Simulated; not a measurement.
# TiO2 (Anatase, I4_1/amd): in-plane stress against strain, fitted and tested on a withheld row

System: TiO2 (Anatase, I4_1/amd), 4 O and 2 Ti in the cell. From the study “TiO2 (Anatase, I4_1/amd): modes against biaxial strain in the (001) plane, that of a and b”.

Method: DFT PBEsol, scalar-relativistic, plane waves, PAW; PAW set soft_1. Settings shared by all rows: cutoff 420 eV. The PAW files were made for PBE; the program adapts parts of them to the functional of the run, but their partial waves stay those of PBE, an approximation that was not tested in this session. Only the zone centre was solved, so an instability at another wavevector cannot show here.

Stress is positive in compression; energies are extrapolated to zero smearing, and E0 is that at rest; the axis is the normal of the plane; imaginary frequencies occur in the series; the edges not held and the atoms are relaxed in each cell.

Computed values, one withheld:

| strain (%) | in-plane stress (GPa) |
| --- | --- |
| -4 | 10.64 |
| -3 | 8.01 |
| -2 | ? |
| -1 | 2.74 |
| 0 | 0.00 |
| 1 | -2.87 |
| 2 | -5.82 |
| 3 | -8.77 |
| 4 | -11.63 |

Fit the rows given and predict the in-plane stress at strain = -2 %.

**Law.** Hooke's law makes the stress proportional to the strain at first, and higher-order elasticity bends the line, so a cubic is fitted; stress is positive in compression. In symbols, σ = c0 + c1 x + c2 x² + c3 x³, x in %, with in-plane stress in GPa.

**Fit.** Least squares on 8 rows gives c0 = -0.048571, c1 = -2.8198, c2 = -0.03018 and c3 = 0.0022784.

| strain (%) | computed | fit | computed − fit |
| --- | --- | --- | --- |
| -4 | 10.64 | 10.602 | 0.038 |
| -3 | 8.01 | 8.078 | -0.068 |
| -1 | 2.74 | 2.739 | 0.001 |
| 0 | 0.00 | -0.049 | 0.049 |
| 1 | -2.87 | -2.896 | 0.026 |
| 2 | -5.82 | -5.791 | -0.029 |
| 3 | -8.77 | -8.718 | -0.052 |
| 4 | -11.63 | -11.665 | 0.035 |

The slope at zero strain gives a biaxial modulus of −100 c1 = 282 GPa in the (001) plane, that of a and b.

**Prediction.** At strain = -2 % the law predicts 5.452 GPa. The computed value is 5.40 GPa, 0.052 below the prediction (1.0 % of it). The row lies between fitted rows, so this is an interpolation. The miss is 1.3 times the rms residual of the fit, 0.042.

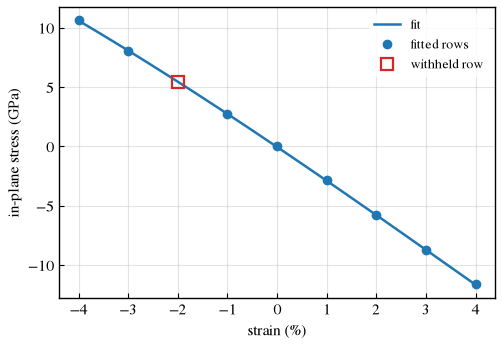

The rows, the fitted law and the withheld row.

Wall times in the study that this comes from, which may hold more runs than are used here (PBEsol, TiO2, 6 atoms, cutoff 420 eV), all on 4 threads of Arm Neoverse V1, shared host:

| run | k-mesh | runs | wall time |
| --- | --- | --- | --- |
| cell relaxation | 10×10×10 | 1 | 18 s |
| cell relaxation | 12×12×12 | 9 | 28 to 47 s each |
| DFPT phonons | 12×12×12 | 9 | 9.4 to 11 min each |

[Hosts, paths, dates, database ids (printed as entryN), source tags and the programs' standing remarks are cut or masked in the printed files.]
